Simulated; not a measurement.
**SbH2+ (triplet): one geometry, many settings at angle H2–Sb1–H3 = 143.7°**

What do other methods and options give for SbH2+ (triplet) at this geometry, and how long do they take?

Method: the settings change from run to run; program: unnamed code, Gaussian basis.

16 further runs of the same task are left out: 12 that didn't finish, 4 set aside as unsound or not needed.

## 1. The system

The geometry derives from a PBE0/def2-TZVP stationary point (not a proven minimum). One angle is set to the value named; bond lengths are kept. No spin-orbit coupling is included. Elements past krypton take def2 core potentials.

3 atoms, charge 1, spin multiplicity 3.

Atoms are counted from 1 here; the program's logs count them from 0.

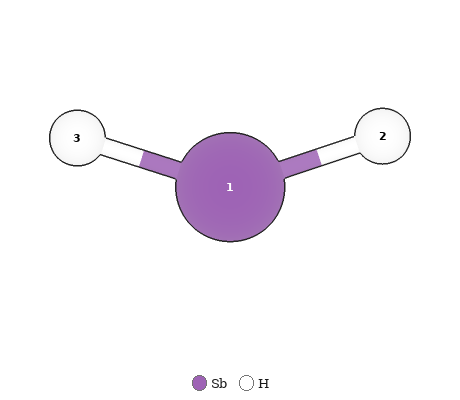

The structure; antimony purple, hydrogen white; atoms are numbered from 1 in the order of the file.

## 2. CCSD(T)/def2-SVP

in.yaml reads:

```yaml
crystal:
  periodic: [false, false, false]
  atoms:
    - {symbol: Sb, position_ang: [0.000000, -0.008578, 0.000000]}
    - {symbol: H, position_ang: [0.000000, 0.518096, -1.606611]}
    - {symbol: H, position_ang: [0.000000, 0.518096, 1.606611]}
basis:
  gaussian: {orbitals: def2-SVP}
total_charge: 1
magnetization: {spin_polarized: false, initial_magnetization: 2}
hamiltonian: {xc: {name: B3LYP}}
correlation: {method: ccsd_t, electrons: outside_noble_gas}
output: {forces: true}
```

Started as:

```bash
$ dft run in.yaml --threads 1 --pin off --events-out ev --progress --plain --max-ram 2393MiB
```

What it wrote (excerpt; [...] marks lines left out):

```text
Functional definition: B3LYP
  name "B3LYP"
  cite "Stephens, Devlin, Chabalowski & Frisch, J. Phys. Chem. 98, 11623 (1994) doi:10.1021/j100096a001"
  cite "Becke, Phys. Rev. A 38, 3098 (1988) doi:10.1103/PhysRevA.38.3098"
  cite "Lee, Yang & Parr, Phys. Rev. B 37, 785 (1988) doi:10.1103/PhysRevB.37.785"
  cite "Vosko, Wilk & Nusair, Can. J. Phys. 58, 1200 (1980) doi:10.1139/p80-159"
[...]
436 factors; integrals over basis functions are off by at most 5.0e-4 eV
[...]
mean field -6561.16643970 eV, -241.1184193405 hartree, gradient 3.9e-7 eV, S^2 2.000000; 0 other end points of the search recorded, 0 dependent functions left out
9 core orbitals not correlated: weight in the atoms' cores, before any rotation towards them, 0.999 or more for the frozen orbitals, at most 0.001 for the correlated occupied ones
reference -6531.97748390 eV, -240.0457450001 hartree; 4, 2 occupied and 23, 25 virtual orbitals, 436 factors
second order -1.97201992 eV of doubles, -0.20321085 eV of singles
cycle   1  -2.53078526 eV  change   -3.6e-1 eV  update   5.0e-2
[...]
cycle  11  -2.68552160 eV  change    2.6e-7 eV  update   7.6e-7
perturbative correction -0.05730772 eV, -0.0021060200 hartree
[...]
Total energy: -6534.72031323 eV, -240.1465421187 hartree
Atom 0 at     0.000000    -0.008578     0.000000 Å, force     0.000000    -1.142480     0.000000 eV/Å
Atom 1 at     0.000000     0.518096    -1.606611 Å, force     0.000000     0.571240     0.205892 eV/Å
Atom 2 at     0.000000     0.518096     1.606611 Å, force    -0.000000     0.571240    -0.205892 eV/Å
Dipole moment:    -0.000000     0.137361     0.000000 e Å
```

Run time: 2.6 s. Hardware: 1 thread of Arm Neoverse V1, shared host.

From the report: correlation -2.7428 eV; T1 0.030; largest double amplitude 0.08. The orbitals are Kohn-Sham ones, so correlation energy and T1 don't compare with those on Hartree-Fock orbitals.

## 3. NEVPT2(2,8)/def2-SVP

in.yaml: that of step 2 with these lines changed.

```diff
@@ -10,4 +10,3 @@
 magnetization: {spin_polarized: false, initial_magnetization: 2}
-hamiltonian: {xc: {name: B3LYP}}
-correlation: {method: ccsd_t, electrons: outside_noble_gas}
+correlation: {method: sc_nevpt2, electrons: outside_noble_gas, active_space: {window: {electrons: 2, orbitals: 8}}}
 output: {forces: true}
```

Same command.

What it wrote (excerpt; [...] marks lines left out):

```text
Functional definition: HF
  name "HF"
  cite "Fock, Z. Phys. 61, 126 (1930) doi:10.1007/BF01340294"
  parent pbe
[...]
436 factors; integrals over basis functions are off by at most 5.0e-4 eV
[...]
mean field -6532.29249523 eV, -240.0573214528 hartree, gradient 3.3e-6 eV, S^2 2.000000; 0 other end points of the search recorded, 0 dependent functions left out
reference -6532.29249523 eV, -240.0573214528 hartree; 13, 11 occupied and 23, 25 virtual orbitals, 436 factors
state -6532.41680791 eV, -240.0618898594 hartree
state -6532.41680791 eV, -240.0618898594 hartree; corrected -6534.15900915 eV, -240.1259145743 hartree
[...]
Total energy: -6534.15900915 eV, -240.1259145743 hartree
Atom 0 at     0.000000    -0.008578     0.000000 Å, force     0.000000    -1.048309     0.000000 eV/Å
Atom 1 at     0.000000     0.518096    -1.606611 Å, force    -0.000000     0.524155     0.526849 eV/Å
Atom 2 at     0.000000     0.518096     1.606611 Å, force    -0.000000     0.524155    -0.526849 eV/Å
Dipole moment:     0.000000     0.147906     0.000000 e Å
```

Run time: 2.9 s. Hardware: 1 thread of Arm Neoverse V1, shared host.

From the report: 20 determinants; active occupations 1.00, 1.00, 0.00, 0.00, 0.00, 0.00, 0.00, 0.00.

## 4. CCSDT(Q)/def2-SVP

in.yaml reads:

```yaml
crystal:
  periodic: [false, false, false]
  atoms:
    - {symbol: Sb, position_ang: [0.000000, -0.008578, 0.000000]}
    - {symbol: H, position_ang: [0.000000, 0.518096, -1.606611]}
    - {symbol: H, position_ang: [0.000000, 0.518096, 1.606611]}
basis:
  gaussian: {orbitals: def2-SVP}
total_charge: 1
magnetization: {spin_polarized: true, initial_magnetization: 2}
hamiltonian: {xc: {name: PBE}}
correlation: {method: ccsdt_q, electrons: outside_noble_gas}
accuracy: high
```

Same command.

What it wrote (excerpt; [...] marks lines left out):

```text
Functional definition: PBE
  name "PBE"
  cite "Perdew, Burke & Ernzerhof, Phys. Rev. Lett. 77, 3865 (1996) doi:10.1103/PhysRevLett.77.3865"
  parent pbe
[...]
817 factors; integrals over basis functions are off by at most 2.8e-9 eV
[...]
mean field -6558.70113795 eV, -241.0278211722 hartree, gradient 7.4e-8 eV, S^2 2.001246; 0 other end points of the search recorded, 0 dependent functions left out
9 core orbitals not correlated: weight in the atoms' cores, before any rotation towards them, 0.999 or more for the frozen orbitals, at most 0.001 for the correlated occupied ones
reference -6531.91650471 eV, -240.0435040561 hartree; 4, 2 occupied and 23, 25 virtual orbitals, 817 factors
second order -1.98541914 eV of doubles, -0.23220933 eV of singles
cycle   1  -2.56520518 eV  change   -3.5e-1 eV  update   5.4e-2
[...]
cycle  21  -2.79440573 eV  change   2.0e-10 eV  update  7.1e-10
perturbative correction -0.00139151 eV, -0.0000511370 hartree
Total energy: -6534.71230195 eV, -240.1462477097 hartree
```

It took 6 s on 1 thread of Arm Neoverse V1, shared host.

From the report: ⟨S²⟩ of the determinant 2.001 (pure triplet: 2.00); correlation -2.7958 eV; T1 0.031; largest double amplitude 0.08. The orbitals are Kohn-Sham ones, so correlation energy and T1 don't compare with those on Hartree-Fock orbitals.

## 5. BCCD(T) on ROHF/def2-SVP

in.yaml: that of step 4 with these lines changed.

```diff
@@ -9,5 +9,3 @@
 total_charge: 1
-magnetization: {spin_polarized: true, initial_magnetization: 2}
-hamiltonian: {xc: {name: PBE}}
-correlation: {method: ccsdt_q, electrons: outside_noble_gas}
-accuracy: high
+magnetization: {spin_polarized: false, initial_magnetization: 2}
+correlation: {method: bccd_t, electrons: all, diis_vectors: 1}
```

Same command.

What it wrote (excerpt; [...] marks lines left out):

```text
Functional definition: HF
  name "HF"
  cite "Fock, Z. Phys. 61, 126 (1930) doi:10.1007/BF01340294"
  parent pbe
[...]
436 factors; integrals over basis functions are off by at most 5.0e-4 eV
[...]
mean field -6532.29249523 eV, -240.0573214528 hartree, gradient 3.3e-6 eV, S^2 2.000000; 1 other end points of the search recorded, 0 dependent functions left out
determinant -6532.29249523 eV, -240.0573214528 hartree, with singles and doubles -6535.71349375 eV, -240.1830408295 hartree
determinant -6529.05601257 eV, -239.9383829088 hartree, with singles and doubles -6532.69599155 eV, -240.0721496690 hartree
reference -6532.29249523 eV, -240.0573214528 hartree; 13, 11 occupied and 23, 25 virtual orbitals, 436 factors
second order -2.81256553 eV of doubles, -0.05040623 eV of singles
cycle   1  -3.41785168 eV  change    3.1e-3 eV  update   2.7e-3
[...]
cycle   7  -3.41670023 eV  change   -4.8e-6 eV  update   2.5e-5
perturbative correction -0.08699377 eV, -0.0031969623 hartree
Total energy: -6535.79618924 eV, -240.1860798327 hartree
```

It took 2.5 s on 1 thread of Arm Neoverse V1, shared host.

From the report: correlation -3.5037 eV; largest double amplitude 0.08.

## 6. CCSD(T) on ROHF/def2-SVP

in.yaml: that of step 5 with these lines changed.

```diff
@@ -10,2 +10,3 @@
 magnetization: {spin_polarized: false, initial_magnetization: 2}
-correlation: {method: bccd_t, electrons: all, diis_vectors: 1}
+correlation: {method: ccsd_t, electrons: outside_noble_gas}
+accuracy: high
```

Same command.

What it wrote (excerpt; [...] marks lines left out):

```text
Functional definition: HF
  name "HF"
  cite "Fock, Z. Phys. 61, 126 (1930) doi:10.1007/BF01340294"
  parent pbe
[...]
817 factors; integrals over basis functions are off by at most 2.8e-9 eV
[...]
mean field -6532.29254313 eV, -240.0573232130 hartree, gradient 7.7e-8 eV, S^2 2.000000; 1 other end points of the search recorded, 0 dependent functions left out
determinant -6532.29254313 eV, -240.0573232130 hartree, with singles and doubles -6534.73981321 eV, -240.1472587298 hartree
determinant -6529.05606513 eV, -239.9383848404 hartree, with singles and doubles -6531.75219975 eV, -240.0374659601 hartree
9 core orbitals not correlated: weight in the atoms' cores, before any rotation towards them, 0.999 or more for the frozen orbitals, at most 0.001 for the correlated occupied ones
reference -6532.29254313 eV, -240.0573232130 hartree; 4, 2 occupied and 23, 25 virtual orbitals, 817 factors
second order -1.83980007 eV of doubles, -0.03447888 eV of singles
cycle   1  -2.44728187 eV  change   -1.2e-5 eV  update   4.4e-4
[...]
cycle  17  -2.44727199 eV  change  -3.9e-11 eV  update  2.2e-10
perturbative correction -0.05319823 eV, -0.0019549988 hartree
Total energy: -6534.79301335 eV, -240.1492137988 hartree
```

Run time: 1.4 s. Hardware: 1 thread of Arm Neoverse V1, shared host.

From the report: correlation -2.5005 eV; T1 0.019; largest double amplitude 0.08.

## 7. All runs side by side

Where basis and cores are those of an earlier FCI/def2-SVP run (-6534.8111 eV), and the state is the same kind, the miss against it is given.

| level | correlated | functions | energy (eV) | from FCI (meV) | time |
| --- | --- | --- | --- | --- | --- |
| CCSD(T)/def2-SVP (on B3LYP orbitals) | outside noble gas | 36 | -6534.7203 | 90.8 | 2.6 s |
| NEVPT2(2,8)/def2-SVP | outside noble gas | 36 | -6534.1590 | 652.1 | 2.9 s |
| CCSDT(Q)/def2-SVP (on PBE orbitals) | outside noble gas | 36 | -6534.7123 | 98.8 | 6 s |
| BCCD(T) on ROHF/def2-SVP | all | 36 | -6535.7962 |  | 2.5 s |
| CCSD(T) on ROHF/def2-SVP | outside noble gas | 36 | -6534.7930 | 18.1 | 1.4 s |

## 8. Outcome

```
quantity                                     value
    runs                                         5
quickest           CCSD(T) on ROHF/def2-SVP, 1.4 s
 slowest  CCSDT(Q)/def2-SVP (on PBE orbitals), 6 s
```

**Reading.** Total energies in different bases, with other cores or another treatment of relativity can't be set against each other. CCSDT(Q)/def2-SVP (on PBE orbitals) took 4 times as long as CCSD(T) on ROHF/def2-SVP; the jobs differ in more than the method. Among the correlated runs with a miss given, it spans +18 to +652 meV. Cores frozen from Kohn-Sham orbitals shift the total energy.
